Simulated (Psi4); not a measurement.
# PF3 (phosphorus trifluoride): wB97M-V/6-311+G(d,p)

What is the energy change on altering one bond length of PF3 (phosphorus trifluoride) at wB97M-V/6-311+G**? 

Program for the calculation: Psi4 1.11.

3 further runs of the same task are left out: 3 that didn't finish.

**Experimental background.**

From NIST CCCBDB, for the gas: dipole moment 1.03 D.

The results are compared with them further down.

### 1 The molecule

The species is PF3 (4 atoms), meant as a singlet with charge 0. As SMILES, `FP(F)F`. The coordinates come from a PBE0-D4/def2-TZVP relaxation.

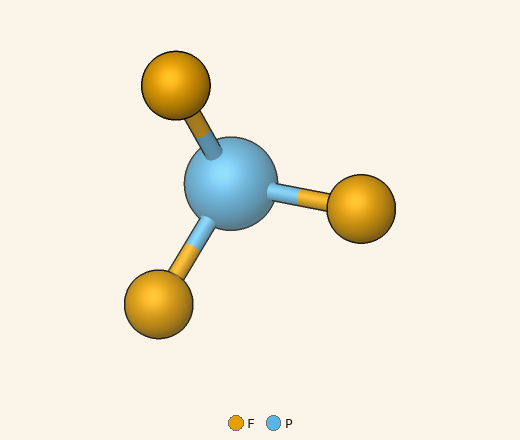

The structure, seen from a chosen angle (fluorine amber, phosphorus blue).

### 2 The energy at wB97M-V/6-311+G(d,p)

Contents of f3p.xyz:

```xyz
4
F3P
F      0.834400    -0.663200     0.874500
P     -0.297500     0.314600     0.392300
F     -1.061900    -0.696500    -0.536900
F      0.525000     1.045200    -0.730000
```

Contents of run.py:

```python
import numpy as np
from ase.calculators.psi4 import Psi4
from ase.io import read

a = read('f3p.xyz')
calc = Psi4(atoms=a, method='wb97m-v', basis='6-311+G**', memory='1600MB', num_threads=1, charge=0, multiplicity=1, label='psi4-calc')
calc.psi4.set_options({'puream': True, 'e_convergence': 1e-09, 'd_convergence': 1e-08, 'scf_type': 'pk', 'dft_radial_points': 99, 'dft_spherical_points': 590})
a.calc = calc

print(f'energy: {a.get_potential_energy():.6f} eV')
```

Launch:

```console
$ python run.py
```

psi4-calc.dat:

```text
[...]
  Running in c1 symmetry.
[...]
  Nuclear repulsion =  190.762092500676346
[...]
  Multiplicity = 1
[...]
  Nalpha       = 21
  Nbeta        = 21
[...]
    Number of basis functions: 96
[...]
   @RKS iter   1:  -640.89043865448969   -3.17122e-01   6.02753e-03 ADIIS/DIIS
[...]
   @RKS iter  10:  -640.98632107202036   -8.64020e-12   5.60293e-09 DIIS
[...]
    Orbital Energies [Eh]
    ---------------------
    Doubly Occupied:
       1A    -77.544522     2A    -24.952935     3A    -24.952926
       4A    -24.952911     5A     -6.885053     6A     -4.998616
       7A     -4.998615     8A     -4.991363     9A     -1.435226
      10A     -1.381113    11A     -1.381091    12A     -0.811749
      13A     -0.690360    14A     -0.690354    15A     -0.661733
      16A     -0.616103    17A     -0.616098    18A     -0.573875
      19A     -0.573865    20A     -0.559132    21A     -0.433756
[...]
  @RKS Final Energy:  -640.98632107202036
   => Energetics <=
    Nuclear Repulsion Energy =            190.7620925006763457
    One-Electron Energy =               -1268.3147603349768815
    Two-Electron Energy =                 477.5361426980338706
    DFT Exchange-Correlation Energy =     -41.1445494995579963
    Empirical Dispersion Energy =           0.0000000000000000
    VV10 Nonlocal Energy =                  0.1747535638044328
    Total Energy =                       -640.9863210720202460
[...]
 Multipole Moments:
 ------------------------------------------------------------------------------------
     Multipole            Electronic (a.u.)      Nuclear  (a.u.)        Total (a.u.)
 ------------------------------------------------------------------------------------
 L = 1.  Multiply by 2.5417464519 to convert [e a0] to [Debye]
 Dipole X            :         -0.1291379           -0.1588038           -0.2879418
 Dipole Y            :          0.1367177            0.1679184            0.3046361
 Dipole Z            :          0.1705192            0.2094209            0.3799401
 Magnitude           :                                                    0.5657456
[...]
```

On the terminal:

```text
energy: -17442.126219 eV
```

It took 84 s on 1 thread of Intel Xeon Platinum 8259CL at 2.50GHz (Skylake/Cascade Lake), shared host; peak memory 0.88 GiB.

### 3 The distorted shape at the same level

Contents of job.inp:

```
memory 1600 MB

molecule {
  0 1
  F      0.423128    -1.028519     1.435680
  P     -0.708772    -0.050719     0.953480
  F     -1.473172    -1.061819     0.024280
  F      0.525000     1.045200    -0.730000
  symmetry c1
  no_reorient
  no_com
}

set globals {
  basis 6-311+G**
  puream true
  e_convergence 1e-09
  d_convergence 1e-08
  scf_type pk
  dft_radial_points 99
  dft_spherical_points 590
}

energy("wb97m-v")
```

Launch:

```console
$ psi4 job.inp job.out -n 1
```

job.out:

```text
[...]
  Running in c1 symmetry.
[...]
  Nuclear repulsion =  167.921158378074722
[...]
  Multiplicity = 1
[...]
  Nalpha       = 21
  Nbeta        = 21
[...]
    Number of basis functions: 96
[...]
   @RKS iter   1:  -640.69085928808477   -6.38376e-01   7.47484e-03 ADIIS/DIIS
[...]
   @RKS iter  14:  -640.88767364374712   -1.18234e-11   4.70258e-09 DIIS
[...]
    Orbital Energies [Eh]
    ---------------------
    Doubly Occupied:
       1A    -77.609977     2A    -25.007703     3A    -25.007678
       4A    -24.823137     5A     -6.946132     6A     -5.059740
       7A     -5.058531     8A     -5.054128     9A     -1.466763
      10A     -1.429236    11A     -1.185465    12A     -0.845139
      13A     -0.723935    14A     -0.691014    15A     -0.682634
      16A     -0.634689    17A     -0.615782    18A     -0.554997
      19A     -0.440234    20A     -0.437500    21A     -0.433407
[...]
  @RKS Final Energy:  -640.88767364374712
   => Energetics <=
    Nuclear Repulsion Energy =            167.9211583780747219
    One-Electron Energy =               -1222.5146816535420840
    Two-Electron Energy =                 454.5186805110845398
    DFT Exchange-Correlation Energy =     -40.9892342009955328
    Empirical Dispersion Energy =           0.0000000000000000
    VV10 Nonlocal Energy =                  0.1764033216311225
    Total Energy =                       -640.8876736437471209
[...]
 Multipole Moments:
 ------------------------------------------------------------------------------------
     Multipole            Electronic (a.u.)      Nuclear  (a.u.)        Total (a.u.)
 ------------------------------------------------------------------------------------
 L = 1.  Multiply by 2.5417464519 to convert [e a0] to [Debye]
 Dipole X            :         27.8116144          -29.0204788           -1.2088644
 Dipole Y            :         18.6343199          -19.2128965           -0.5785767
 Dipole Z            :        -37.8040043           39.4420613            1.6380571
 Magnitude           :                                                    2.1164440
[...]
```

Wall time 1.7 min (1 thread of Intel Xeon Platinum 8259CL at 2.50GHz (Skylake/Cascade Lake), shared host); peak memory 0.84 GiB.

### 4 Outcome

Level: wB97M-V/6-311+G**.

| quantity | value |
| --- | --- |
| first shape: total energy | -640.98632 Eh |
| first shape: dipole moment | 1.44 D |
| first shape: HOMO energy | -11.80 eV |
| first shape: LUMO energy | 0.90 eV |
| first shape: HOMO–LUMO gap | 12.70 eV |
| distorted shape: total energy | -640.88767 Eh |
| distorted shape: dipole moment | 5.38 D |
| distorted shape: HOMO energy | -11.79 eV |
| distorted shape: LUMO energy | -2.03 eV |
| distorted shape: HOMO–LUMO gap | 9.77 eV |
| energy change with the P2–F4 bond stretched from 1.572 to 2.357 Å | 2.684 eV |

**Reading.** With the P2–F4 bond stretched from 1.572 to 2.357 Å the energy rises by 2.68 eV (62 kcal/mol). The first shape isn't relaxed at this level, so the change isn't measured from a minimum. The measured dipole moment is 1.03 D (NIST CCCBDB); the computed value is 0.41 D (40 %) too high.
